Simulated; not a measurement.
# Optical spectrum of CaO (Lime), level by level, part 2 of 2

Aim: to see which settings the spectrum of CaO (Lime) depends on, and what each costs.

DFT, PBE, plane-wave PAW, default files, scalar-relativistic, independent-particle optical response without local fields.

So far. Step 4 (Hybrid HSE06): Against “base functional on a coarse mesh, 8×8×8”: ε∞ goes from 3.84 to 3.11 and the least direct gap goes from 4.03 to 5.74 eV, at 217 times that run's time. Step 5 (Functional LDA): ε∞ goes from 3.92 to 4.04, the least direct gap goes from 4.03 to 3.86 eV, the onset goes from 4.03 to 3.86 eV and the main peak hardly moves (9.508 to 9.499 eV), at about the same cost.

In doubt: masses and optical values from hybrid runs of this build are listed as unsure, which bears on optical spectra.

### Step 6. Functional r2SCAN (continued)

Level of this step: DFT, r2SCAN, plane-wave PAW, default files, scalar-relativistic, independent-particle optical response without local fields.

The Im ε has structure finer than the step of the table below, so its rows give means over 1 eV, whole bins alone (the curve runs from 0 to 20 eV). Peaks (eV: height): base run 8.4: 6.01, 9.5: 7.28, 14.9: 1.98; functional r2SCAN 9.1: 5.48, 10.2: 6.97, 16.1: 1.82.

The runs together. The Im ε by photon energy; means over each step:

| photon energy (eV) | base run | functional r2SCAN |
| --- | --- | --- |
| 3 | 0 | 0 |
| 4 | 0.514 | 0.00640 |
| 5 | 2.20 | 1.12 |
| 6 | 3.16 | 2.30 |
| 7 | 3.33 | 2.94 |
| 8 | 4.86 | 3.13 |
| 9 | 5.56 | 4.89 |
| 10 | 4.71 | 5.60 |
| 11 | 1.61 | 3.33 |
| 12 | 0.400 | 0.988 |
| 13 | 0.378 | 0.365 |
| 14 | 0.397 | 0.342 |
| 15 | 1.46 | 0.310 |
| 16 | 1.18 | 1.30 |
| 17 | 1.02 | 1.26 |
| 18 | 0.864 | 1.02 |
| 19 | 0.945 | 0.786 |

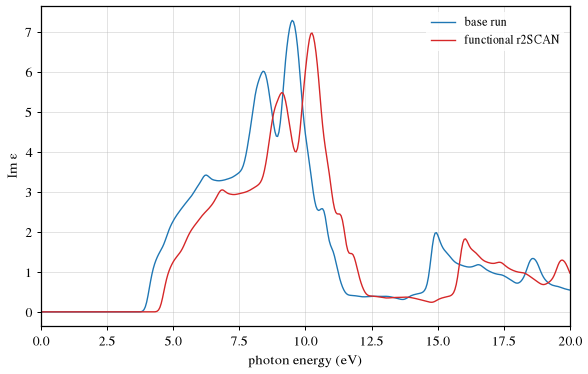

Im ε, plotted against photon energy.

ε∞ goes from 3.92 to 3.56, the least direct gap goes from 4.03 to 4.58 eV, the onset goes from 4.03 to 4.58 eV and the main peak goes from 9.51 to 10.2 eV, at 2.1 times the base run's time.

### Step 7. Static response with local fields, r2SCAN

A static field by perturbation theory: the induced potential is included, and the Born charges come with it.

This step: DFT, r2SCAN, plane-wave PAW, default files, scalar-relativistic, static field response by perturbation theory with local fields.

input.yaml

```yaml
crystal:
  lattice:
    - [0.0, 2.4065, 2.4065]
    - [2.4065, 0.0, 2.4065]
    - [2.4065, 2.4065, 0.0]
  atoms:
    - { symbol: Ca, position: [0.0, 0.0, 0.0] }
    - { symbol: O, position: [0.5, 0.5, 0.5] }
kpoints:
  mp_grid: { grid: [8, 8, 8] }
scf:
  occupations: { method: fixed }
hamiltonian:
  xc: r2scan
  pseudopotentials: { kind: paw }
dielectric: {}
```

Launch:

```console
$ dft run input.yaml --threads 4 --pin off --max-ram 8192MiB --backend cpu --events-out ev --progress --plain --runs-dir out
```

Numbers of over 12 decimals in the logs are rounded to 6 here.

What it wrote:

```text
[...]
Crystal: 2 atoms, lattice volume = 27.873 Å³
Basis set: ecut = 500 eV, 725 PW (Γ), exchange–correlation on 100×100×100 points (64 copies of the dense FFT grid, shifted against one another)
Bands: 12, of which v1, the nominal top of the filled ones, is band 8 counted from 1 (7 counted from 0)
[...]
k-points: 59 of 512 (irreducible under 8 space group operations, time reversal used)
[...]
SCF 1 converged in 8 iterations: F = -2394.093002 eV  dr2 = 2.63e-12
[...]
DFPT response loops at Γ: preconditioner auto → none (the input reference at scf.mixing.eps_inf says where Resta's filter doesn't serve); β = 0.50; Broyden in place of MSR1
SCF converged after 8 iterations
Free energy (F): -2394.093002 eV
[...]
Fermi energy:    7.306467 eV
[...]
ε∞ (high-frequency dielectric tensor):
[...]
```

Run time: 3.3 s. Hardware: 4 threads of Arm Neoverse V2, shared host; peak memory 0.51 GiB.

Read-outs, printed or worked out from the files:

| Property | Result |
| --- | --- |
| electronic dielectric constant ε∞, mean over x, y and z (by symmetry where fewer were run) | 3.517 |

ε∞ with local fields:

```
3.52 0.00 0.00
0.00 3.52 0.00
0.00 0.00 3.52
```

Diagonal elements. Born, by row:

| atom | Z*xx (e) | Z*yy (e) | Z*zz (e) |
| --- | --- | --- | --- |
| Ca1 | 2.324 | 2.324 | 2.324 |
| O2 | -2.324 | -2.324 | -2.324 |

The ε∞ with local fields is isotropic, 3.52.

### Step 8. Cost and result

Missteps, static runs and runs along another axis are left out of this table.

Times are for 4 threads of Arm Neoverse V2, shared host. Results by setting:

| no. | run | electronic dielectric constant ε∞, mean over x, y and z (by symmetry where fewer were run) | least direct gap on the mesh (eV) | time | memory (GiB) |
| --- | --- | --- | --- | --- | --- |
| 1 | spectrum | 3.919 | 4.030 | 2.2 s | 0.49 |
| 2 | base functional on a coarse mesh, 8×8×8 (k not converged) | 3.838 | 4.029 | 0.82 s | 0.25 |
| 3 | hybrid HSE06 (k not converged) | 3.109 | 5.736 | 3 min | 0.71 |
| 4 | functional LDA | 4.045 | 3.865 | 2.2 s | 0.49 |
| 5 | functional r2SCAN | 3.558 | 4.579 | 4.5 s | 0.57 |

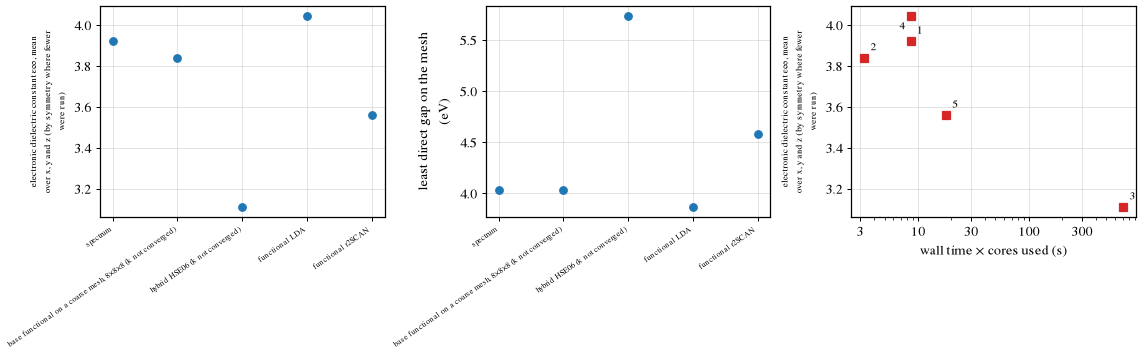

The series as plots; the last panel sets the first result against cost, with the runs numbered as in the table.

### Step 9. What came out

```
electronic dielectric constant ε∞, mean over x, y and z (by symmetry where fewer were run) (independent particles)                     : 3.92
absorption onset, first axis (α over 10⁴ cm⁻¹, or the direct gap if that lies higher)                                                  : 4.03 eV
main peak of Im epsilon, first axis                                                                                                    : 9.51 eV
centre of weight of the strongest loss peak in the window, first axis                                                                  : 12.1 eV
electronic dielectric constant ε∞, mean over x, y and z (by symmetry where fewer were run) (static response with local fields, r2SCAN) : 3.52
```

**Reading.** ε∞ moves most in “hybrid HSE06, against base functional on a coarse mesh, 8×8×8” (-19 %), “functional r2SCAN” (-9 %) and “functional LDA” (+3 %). Lines 0.15 eV wide carry a tail of absorption under the direct gap, past the threshold already at 3.94 eV. Across the runs of step 8 the electronic dielectric constant ε∞, mean over x, y and z (by symmetry where fewer were run) runs from 3.11 (hybrid HSE06 (k not converged)) to 4.04 (functional LDA), while the wall time spans a factor of 217. In the base spectrum excitons and phonon-assisted transitions are missing, and so are local fields; PBE gaps are as a rule too small, which pulls the onset down and ε∞ up. In the base run ε includes the program's bounded estimate of what the bands above those summed add.

[Logs are printed without paths, hosts, clocks, repeated set-up lines and the standing remarks that a program may print on its own settings, such as how far it seeks lower states.]

[Hosts, paths, dates, database ids (printed as entryN), source tags and the programs' standing remarks are cut or masked in the printed files.]
